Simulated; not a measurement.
# Br interstitial in K₂PtBr₄: how the atoms around it move

A Br interstitial in K₂PtBr₄, a crystal with space group P4/mmm: charge state +1, in a supercell of 29 atoms. The atoms were relaxed with PBEsol.

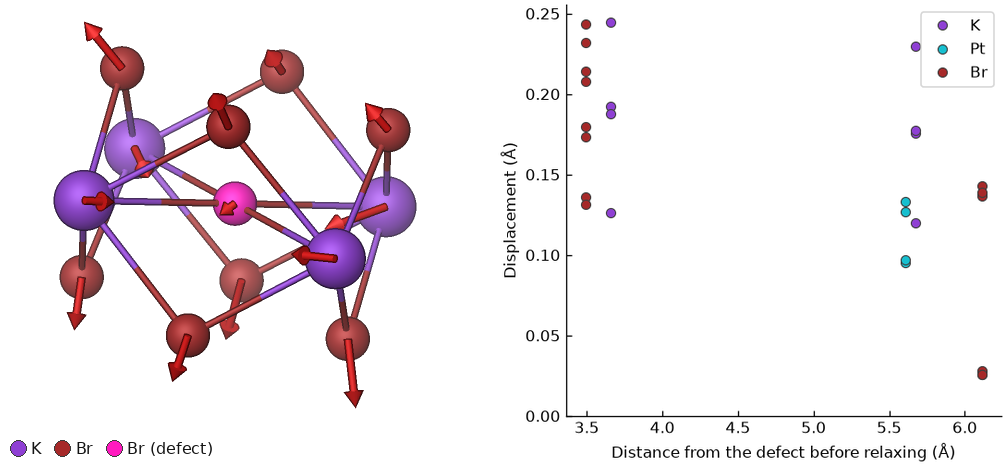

Left: the surroundings of the defect before relaxing, with arrows 6 times as long as the displacements. Right: how far each other atom moves.

The nearest neighbours of the Br atom are eight Br and four K. Some of them move toward it and others away: Br from 3.49 Å to 3.53–3.70 Å; K from 3.66 Å to 3.47–3.48 Å. The largest displacement of another atom is 0.24 Å; beyond 4.3 Å, half the shortest distance between a defect and its periodic image, no atom moves by more than 0.23 Å.

The run (relaxation of atoms, PBEsol, K8Pt4Br17, 29 atoms, charge +1, k-mesh 1×1×1, cutoff 420 eV) took 2.2 min on 2 threads of Arm Neoverse V1, shared host.
